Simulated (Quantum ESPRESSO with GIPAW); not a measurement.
# Solid-state NMR of C2H8BrN by GIPAW

Aim: the magnetic shielding of every site in C2H8BrN.

Main program and level: Quantum ESPRESSO with GIPAW 8.0dev (patched build); DFT, PBEsol, plane-wave PAW (pslibrary 1.0.0 recipes), scalar-relativistic, GIPAW; a patched development version of the program.

**1. The structure**

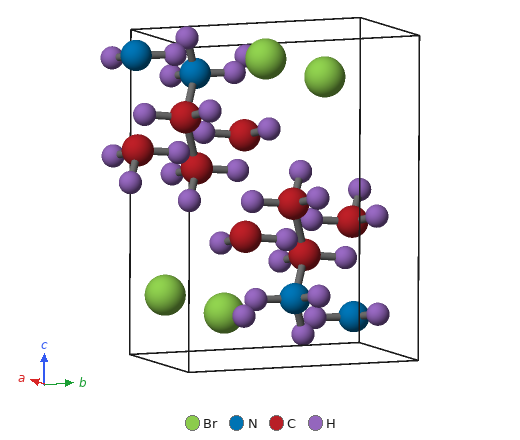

The cell as given, slightly off an axis (bromine green, nitrogen blue, carbon red, hydrogen purple). 2×1×1 cells are drawn. Bonds to atoms that aren't drawn are left out.

The cell is a computed entry of the Materials Project; it need not be the form that is stable at ambient conditions.

This structure had its atoms relaxed beforehand (DFT, PBEsol, plane-wave PAW (pslibrary 1.0.0 recipes), Quantum ESPRESSO with GIPAW), starting from the database entry, since shieldings follow bond lengths closely.

**2. Ground state**

The shielding is a linear response of the occupied states, which this run provides. It is converged far beyond what an energy needs, since the response uses the wavefunctions themselves. No empty states are asked for: the response is solved without them. The mesh has a spacing of 0.37 Å⁻¹ at most. The PAW files were made with ld1.x from the pslibrary 1.0.0 recipes, with GIPAW reconstruction switched on.

Contents of scf.in:

```
&control
  calculation = 'scf'
  prefix = 'x'
  outdir = './tmp/'
  pseudo_dir = './'
/
&system
  ibrav = 0
  nat = 24
  ntyp = 4
  ecutwfc = 65
  ecutrho = 390
  nbnd = 38
/
&electrons
  conv_thr = 1.0d-10
  mixing_beta = 0.7
  electron_maxstep = 100
/
ATOMIC_SPECIES
  Br 79.904 Br.pbesol-dn-kjpaw_psl.1.0.0-gipaw.UPF
  N 14.007 N.pbesol-n-kjpaw_psl.1.0.0-gipaw.UPF
  C 12.011 C.pbesol-n-kjpaw_psl.1.0.0-gipaw.UPF
  H 1.008 H.pbesol-kjpaw_psl.1.0.0-gipaw.UPF
CELL_PARAMETERS angstrom
  4.71973200 0.00000000 0.00000000
  0.00000000 6.28166900 0.00000000
  -0.49647500 0.00000000 8.51455100
ATOMIC_POSITIONS crystal
  Br 0.37200798 0.25000000 0.15274244
  Br 0.62799202 0.75000000 0.84725756
  N 0.11970565 0.75000000 0.13750552
  N 0.88029435 0.25000000 0.86249448
  C 0.84635283 0.25000000 0.57217346
  C 0.15364717 0.75000000 0.42782654
  C 0.95676644 0.75000000 0.28162303
  C 0.04323356 0.25000000 0.71837697
  H 0.24598309 0.88733113 0.13284756
  H 0.29038414 0.89249155 0.43206431
  H 0.97919300 0.75000000 0.03598375
  H 0.17998289 0.39256066 0.72482184
  H 0.96929776 0.25000000 0.46618988
  H 0.29038414 0.60750845 0.43206431
  H 0.75401691 0.38733113 0.86715244
  H 0.75401691 0.11266887 0.86715244
  H 0.82001711 0.89256066 0.27517816
  H 0.70961586 0.10750845 0.56793569
  H 0.70961586 0.39249155 0.56793569
  H 0.02080700 0.25000000 0.96401625
  H 0.03070224 0.75000000 0.53381012
  H 0.82001711 0.60743934 0.27517816
  H 0.24598309 0.61266887 0.13284756
  H 0.17998289 0.10743934 0.72482184
K_POINTS automatic
  4 3 2 0 0 0
```

Started as:

```sh
$ mpirun -np 4 pw.x -nk 4 -in scf.in > scf.out
```

Log:

```text
[...]
as large as its charge; the limit is 4.5
     Functions over the limit replaced by smooth ones with the moment of the charge, as mend_augmentation asks: 1
[...]
as large as its charge; the limit is 4.5
     Functions over the limit replaced by smooth ones with the moment of the charge, as mend_augmentation asks: 2
     This moves results (see INPUT_PW). Waves and levels in the save fit builds from 8.0dev_s219 on
     using ibrav=0 with symmetry is DISCOURAGED, use correct ibrav instead

     bravais-lattice index     =            0
     lattice parameter (alat)  =       8.9190  a.u.
     unit-cell volume          =    1703.5337 (a.u.)^3
     number of atoms/cell      =           24
     number of atomic types    =            4
     number of electrons       =        76.00
     number of Kohn-Sham states=           38
     kinetic-energy cutoff     =      65.0000  Ry
     charge density cutoff     =     390.0000  Ry
     scf convergence threshold =      1.0E-10
     mixing beta               =       0.7000
     number of iterations used =            8  plain     mixing
     Exchange-correlation= SLA-PW-PSX-PSC
                           (   1   4  10   8   0   0   0)
[...]
Br               17.00    79.90400     Br( 1.00)
     N                 5.00    14.00700     N ( 1.00)
     C                 4.00    12.01100     C ( 1.00)
     H                 1.00     1.00800     H ( 1.00)

      4 Sym. Ops., with inversion, found ( 2 have fractional translation)
[...]
number of k points=    12
[...]
Dense  grid:   221517 G-vectors     FFT dimensions: (  60,  80, 108)

     Smooth grid:   120597 G-vectors     FFT dimensions: (  45,  64,  90)

     Check: negative core charge=   -0.000003

     Initial potential from superposition of free atoms

     starting charge      75.9996, renormalised to      76.0000
     Starting wfcs are   58 randomized atomic wfcs

     Self-consistent Calculation

     iteration #  1     ecut=    65.00 Ry     beta= 0.70
     Davidson diagonalization with overlap
     ethr =  1.00E-02,  avg # of iterations =  2.0

     total energy              =   -1041.51686755 Ry
     estimated scf accuracy    <       1.93615279 Ry

     iteration #  2     ecut=    65.00 Ry     beta= 0.70
     Davidson diagonalization with overlap
     ethr =  2.55E-03,  avg # of iterations =  3.0

     total energy              =   -1041.95987845 Ry
     estimated scf accuracy    <       0.54368676 Ry

     iteration #  3     ecut=    65.00 Ry     beta= 0.70
     Davidson diagonalization with overlap
     ethr =  7.15E-04,  avg # of iterations =  2.1

     total energy              =   -1042.05579140 Ry
     estimated scf accuracy    <       0.01869640 Ry

[...]
total energy              =   -1042.06347560 Ry
[...]
iteration # 12     ecut=    65.00 Ry     beta= 0.70
     Davidson diagonalization with overlap
     ethr =  1.43E-12,  avg # of iterations =  4.0

     total energy              =   -1042.06347560 Ry
     estimated scf accuracy    <          1.4E-10 Ry

     iteration # 13     ecut=    65.00 Ry     beta= 0.70
     Davidson diagonalization with overlap
     ethr =  1.89E-13,  avg # of iterations =  4.0

     End of self-consistent calculation
     [one-electron energies left out]

!    total energy              =   -1042.06347560 Ry
     total all-electron energy =    -10959.844200 Ry
     estimated scf accuracy    <          8.9E-12 Ry

     The total energy is the sum of the following terms:
     one-electron contribution =    -702.77232838 Ry
     hartree contribution      =     349.79659988 Ry
     xc contribution           =    -101.12830088 Ry
     ewald contribution        =    -267.96237811 Ry
     one-center paw contrib.   =    -319.99706812 Ry

     convergence has been achieved in  13 iterations
[...]
JOB DONE.
```

The job ended after 90 s (4 MPI ranks of Intel Xeon Platinum 8259CL at 2.50GHz (Skylake/Cascade Lake), shared host; peak memory 1.8 GiB; 6 min of CPU time).

It converged in 13 cycles to an estimated accuracy of 9e-12 Ry, on 12 irreducible k-points.

**3. GIPAW: job nmr**

A uniform field breaks periodicity, so gipaw.x applies it as a wave of small q and takes the limit. It solves for the first-order states, builds the induced current and gets the field at each nucleus by Biot–Savart; the PAW spheres add what the smooth waves miss near the nuclei. pawproj makes the reconstruction use the PAW data sets' own projectors.

Contents of nmr.in:

```
&inputgipaw
  job = 'nmr'
  prefix = 'x'
  tmp_dir = './tmp/'
  restart_mode = 'from_scratch'
  verbosity = 'low'
  q_gipaw = 0.01
  spline_ps = .true.
  conv_threshold = 1.0d-11
  use_nmr_macroscopic_shape = .false.
  pawproj(1) = .true.
  pawproj(2) = .true.
  pawproj(3) = .true.
  pawproj(4) = .true.
/
```

Started as:

```sh
$ mpirun -np 4 gipaw.x -in nmr.in > nmr.out
```

Log:

```text
[banner, memory and clock lines left out]
[a note of our patched build left out]

     Parallelizing q-star over 1 images

     IMPORTANT: XC functional enforced from input :
     Exchange-correlation= PBESOL
                           (   1   4  10   8   0   0   0)
     Any further DFT definition will be discarded
     Please, verify this is what you really want

     In Br.pbesol-dn-kjpaw_psl.1.0.0-gipaw.UPF the largest augmentation function (projectors 1 and 2, L = 0) is 11.3 times
     as large as its charge; the limit is 4.5
     Functions over the limit replaced by smooth ones with the moment of the charge, as in the saved run: 1

     In N.pbesol-n-kjpaw_psl.1.0.0-gipaw.UPF the largest augmentation function (projectors 1 and 4, L = 1) is 9.4 times
     as large as its charge; the limit is 4.5
     Functions over the limit replaced by smooth ones with the moment of the charge, as in the saved run: 2

     Check: negative core charge=   -0.000003
[...]
projs nearly linearly dependent: l=0  n1,n2= 1, 2  s=  0.99970544
[...]
alpha_pv=    116.5985 eV

     spline_ps is .false., expect some extrapolation errors

     q-space interpolation up to    78.00 Rydberg

     GIPAW job: nmr
     NMR macroscopic correction: no
[...]
Computing the magnetic susceptibility     isolve=0    ethr=  0.1000E-10
     Starting from scratch
     k-point #    1 of    12      pool #  1    cpu time:       3.8
[...]
End of magnetic susceptibility calculation

     f-sum rule (1st term):
           -59.9558          0.0000          0.0066
             0.0000        -59.9591          0.0000
             0.0066          0.0000        -59.9552

     f-sum rule (2nd term):
            -0.4277          0.0000         -0.0066
             0.0000         -0.4273          0.0000
            -0.0064          0.0000         -0.4267

     f-sum rule (should be   -60.3785):
           -60.3836          0.0000          0.0001
             0.0000        -60.3864          0.0000
             0.0002          0.0000        -60.3819

[... susceptibilities left out ...]
     Contributions to the NMR chemical shifts: -------------------------------

     Macroscopic shape contribution in ppm:                    0.00
             0.0000          0.0000          0.0000
             0.0000          0.0000          0.0000
             0.0000          0.0000          0.0000

     Core contribution in ppm:

     Atom  1  Br  pos: (  0.355941  0.332734  0.275552)  core sigma:        2720.15
     Atom  2  Br  pos: (  0.538868  0.998203  1.528480)  core sigma:        2720.15
     Atom  3  N   pos: (  0.105241  0.998203  0.248064)  core sigma:         235.22
     Atom  4  N   pos: (  0.789567  0.332734  1.555968)  core sigma:         235.22
     Atom  5  C   pos: (  0.786165  0.332734  1.032220)  core sigma:         199.99
     Atom  6  C   pos: (  0.108644  0.998203  0.771813)  core sigma:         199.99
     Atom  7  C   pos: (  0.927142  0.998203  0.508057)  core sigma:         199.99
     Atom  8  C   pos: ( -0.032333  0.332734  1.295976)  core sigma:         199.99
     Atom  9  H   pos: (  0.232009  1.180982  0.239661)  core sigma:           0.00
     Atom 10  H   pos: (  0.244935  1.187851  0.779458)  core sigma:           0.00
     Atom 11  H   pos: (  0.975408  0.998203  0.064916)  core sigma:           0.00
     Atom 12  H   pos: (  0.103738  0.522474  1.307602)  core sigma:           0.00
     Atom 13  H   pos: (  0.920259  0.332734  0.841022)  core sigma:           0.00
     Atom 14  H   pos: (  0.244935  0.808556  0.779458)  core sigma:           0.00
     Atom 15  H   pos: (  0.662800  0.515514  1.564371)  core sigma:           0.00
     Atom 16  H   pos: (  0.662800  0.149955  1.564371)  core sigma:           0.00
     Atom 17  H   pos: (  0.791071  1.187943  0.496430)  core sigma:           0.00
     Atom 18  H   pos: (  0.649874  0.143087  1.024575)  core sigma:           0.00
[...]
Atom 23  H   pos: (  0.232009  0.815424  0.239661)  core sigma:           0.00
     Atom 24  H   pos: (  0.103738  0.142995  1.307602)  core sigma:           0.00

     Bare contribution in ppm:

     Atom  1  Br  pos: (  0.355941  0.332734  0.275552)  bare sigma:         104.58
[...]
Atom  2  Br  pos: (  0.538868  0.998203  1.528480)  bare sigma:         104.58
[...]
Atom  3  N   pos: (  0.105241  0.998203  0.248064)  bare sigma:          24.17
[...]
Atom  4  N   pos: (  0.789567  0.332734  1.555968)  bare sigma:          24.17
[...]
Atom  5  C   pos: (  0.786165  0.332734  1.032220)  bare sigma:           3.62
[...]
Atom  6  C   pos: (  0.108644  0.998203  0.771813)  bare sigma:           3.62
[...]
Atom  7  C   pos: (  0.927142  0.998203  0.508057)  bare sigma:         -10.45
[...]
Atom  8  C   pos: ( -0.032333  0.332734  1.295976)  bare sigma:         -10.45
[...]
Atom  9  H   pos: (  0.232009  1.180982  0.239661)  bare sigma:          14.23
[...]
Atom 10  H   pos: (  0.244935  1.187851  0.779458)  bare sigma:          20.87
[...]
Atom  6  C   pos: (  0.108644  0.998203  0.771813)  para_lq sigma:         -26.51
[...]
Atom  7  C   pos: (  0.927142  0.998203  0.508057)  para_lq sigma:         -25.99
[...]
Atom  8  C   pos: ( -0.032333  0.332734  1.295976)  para_lq sigma:         -25.99
[...]
Atom  9  H   pos: (  0.232009  1.180982  0.239661)  para_lq sigma:           0.00
[...]
Atom 10  H   pos: (  0.244935  1.187851  0.779458)  para_lq sigma:           0.00
[...]
Atom 11  H   pos: (  0.975408  0.998203  0.064916)  para_lq sigma:           0.00
[...]
Atom 12  H   pos: (  0.103738  0.522474  1.307602)  para_lq sigma:           0.00
[...]
Atom 13  H   pos: (  0.920259  0.332734  0.841022)  para_lq sigma:           0.00
[...]
Atom 14  H   pos: (  0.244935  0.808556  0.779458)  para_lq sigma:           0.00
[...]
Atom 15  H   pos: (  0.662800  0.515514  1.564371)  para_lq sigma:           0.00
[...]
Atom 16  H   pos: (  0.662800  0.149955  1.564371)  para_lq sigma:           0.00
[...]
Atom 17  H   pos: (  0.791071  1.187943  0.496430)  para_lq sigma:           0.00
[...]
Atom 18  H   pos: (  0.649874  0.143087  1.024575)  para_lq sigma:           0.00
[...]
Atom 23  H   pos: (  0.232009  0.815424  0.239661)  para_lq sigma:           0.00
[...]
Atom 24  H   pos: (  0.103738  0.142995  1.307602)  para_lq sigma:           0.00
[...]
Total NMR chemical shifts in ppm: ---------------------------------------
     (adopting the Simpson convention for anisotropy and asymmetry)-----------

     Atom  1  Br  pos: (  0.355941  0.332734  0.275552)  Total sigma:        2582.96
          2495.2538          0.0000        127.7283
            -0.0000       2693.2646          0.0000
           125.6846         -0.0000       2560.3552

     Br      1    anisotropy:   -278.96    eta:    0.1863
[...]
Atom  2  Br  pos: (  0.538868  0.998203  1.528480)  Total sigma:        2582.96
[... its tensor is left out ...]
     Atom  3  N   pos: (  0.105241  0.998203  0.248064)  Total sigma:         164.20
           160.7684         -0.0000          3.6452
            -0.0000        160.7968         -0.0000
             8.0141          0.0000        171.0426

     N       3    anisotropy:     14.21    eta:    0.2809
[...]
Atom  4  N   pos: (  0.789567  0.332734  1.555968)  Total sigma:         164.20
[... its tensor is left out ...]
     Atom  5  C   pos: (  0.786165  0.332734  1.032220)  Total sigma:         153.78
           152.4726          0.0000          6.4944
            -0.0000        143.7814         -0.0000
             2.0206          0.0000        165.0853

     C       5    anisotropy:     18.91    eta:    0.5860
[...]
Atom  6  C   pos: (  0.108644  0.998203  0.771813)  Total sigma:         153.78
[... its tensor is left out ...]
     Atom  7  C   pos: (  0.927142  0.998203  0.508057)  Total sigma:         130.90
           136.6501         -0.0000         -7.4947
             0.0000        110.6802          0.0000
           -12.7859          0.0000        145.3614

     C       7    anisotropy:     31.72    eta:    0.9123
[...]
Atom  8  C   pos: ( -0.032333  0.332734  1.295976)  Total sigma:         130.90
[... its tensor is left out ...]
     Atom  9  H   pos: (  0.232009  1.180982  0.239661)  Total sigma:          15.21
            11.9848          9.8649         -1.9915
             8.9105         26.6914         -0.1686
            -2.2564         -0.6265          6.9660

     H       9    anisotropy:     24.18    eta:    0.2174
[...]
Atom 10  H   pos: (  0.244935  1.187851  0.779458)  Total sigma:          21.96
            20.8902          3.8955          0.9408
             3.0583         23.3266          0.0528
             1.4435          0.8479         21.6647

     H      10    anisotropy:      6.14    eta:    0.8052
[...]
Atom 11  H   pos: (  0.975408  0.998203  0.064916)  Total sigma:          13.50
            15.3358          0.0000         13.0557
             0.0000          3.3694          0.0000
            14.4835         -0.0000         21.7938

     H      11    anisotropy:     28.81    eta:    0.0548
[...]
Atom 12  H   pos: (  0.103738  0.522474  1.307602)  Total sigma:          19.86
            21.6464          5.0679          0.1540
             4.6500         19.4169          0.5697
             0.1249          0.3094         18.5124

     H      12    anisotropy:      8.52    eta:    0.5264
[...]
Atom 13  H   pos: (  0.920259  0.332734  0.841022)  Total sigma:          21.51
            19.3612         -0.0000         -3.3108
            -0.0000         17.9163          0.0000
            -4.2339          0.0000         27.2578

     H      13    anisotropy:     10.89    eta:    0.0093
[...]
Atom 14  H   pos: (  0.244935  0.808556  0.779458)  Total sigma:          21.96
[... its tensor is left out ...]
     Atom 15  H   pos: (  0.662800  0.515514  1.564371)  Total sigma:          15.21
[... its tensor is left out ...]
     Atom 16  H   pos: (  0.662800  0.149955  1.564371)  Total sigma:          15.21
[... its tensor is left out ...]
     Atom 17  H   pos: (  0.791071  1.187943  0.496430)  Total sigma:          19.86
[... its tensor is left out ...]
     Atom 18  H   pos: (  0.649874  0.143087  1.024575)  Total sigma:          21.96
[... its tensor is left out ...]
     Atom 19  H   pos: (  0.649874  0.522382  1.024575)  Total sigma:          21.96
[... its tensor is left out ...]
     Atom 20  H   pos: ( -0.080599  0.332734  1.739117)  Total sigma:          13.50
[... its tensor is left out ...]
     Atom 21  H   pos: ( -0.025450  0.998203  0.963011)  Total sigma:          21.51
[... its tensor is left out ...]
     Atom 22  H   pos: (  0.791071  0.808464  0.496430)  Total sigma:          19.86
[... its tensor is left out ...]
     Atom 23  H   pos: (  0.232009  0.815424  0.239661)  Total sigma:          15.21
[... its tensor is left out ...]
     Atom 24  H   pos: (  0.103738  0.142995  1.307602)  Total sigma:          19.86
[... its tensor is left out ...]
```

Wall time 17 min (4 MPI ranks); peak memory 1 GiB; 69 min of CPU time.

(Part 1 of 2 ends here.)

[Banner, clock, file and message-heading lines were taken out of the pw.x and gipaw.x logs.]

[Logs are printed without paths, hosts, clocks, repeated set-up lines and the standing remarks that a program may print on its own settings, such as how far it seeks lower states.]

[Hosts, paths, dates, database ids (printed as entryN), source tags and the programs' standing remarks are cut or masked in the printed files.]

[Where no reference line passes its bar on scatter, no shift is given, so a measured shift of this compound may stand uncompared.]
